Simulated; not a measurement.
# How the atoms sit in Si

Si in the cubic space group Ia3̄, a = 6.697 Å. The picture shows the structure after relaxing cell and atoms with RPBE.

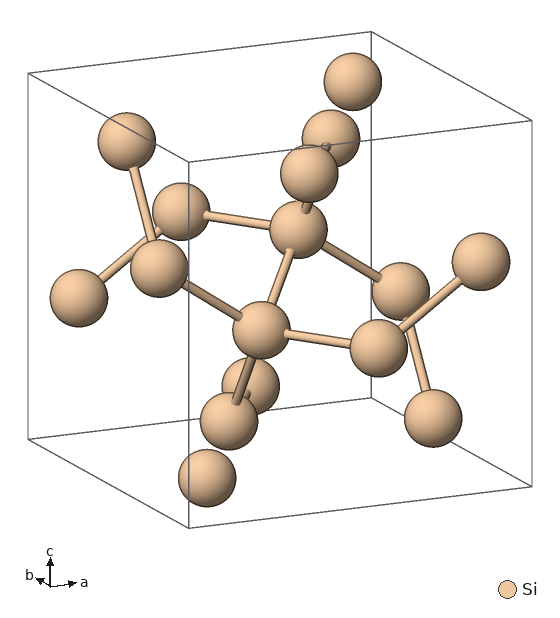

Thin lines mark the conventional cell.

Around each Si lie four Si, 2.35–2.41 Å away. Taken together, the bonds run through the whole crystal in three dimensions.

With 16 formula units in a cell of 300.4 Å³ the density is 2.48 g/cm³. The relaxed cell's volume is 3.5 % larger than the measured one. Si normally takes another structure (Fd3̄m).

The underlying crystal structure is not the ambient form of Si, or its cell was measured under non-ambient conditions.

The run (cell relaxation, RPBE, Si, 8 atoms, k-mesh 7×7×7, cutoff 420 eV) took 6.1 s on 4 threads of Arm Neoverse V1, shared host.
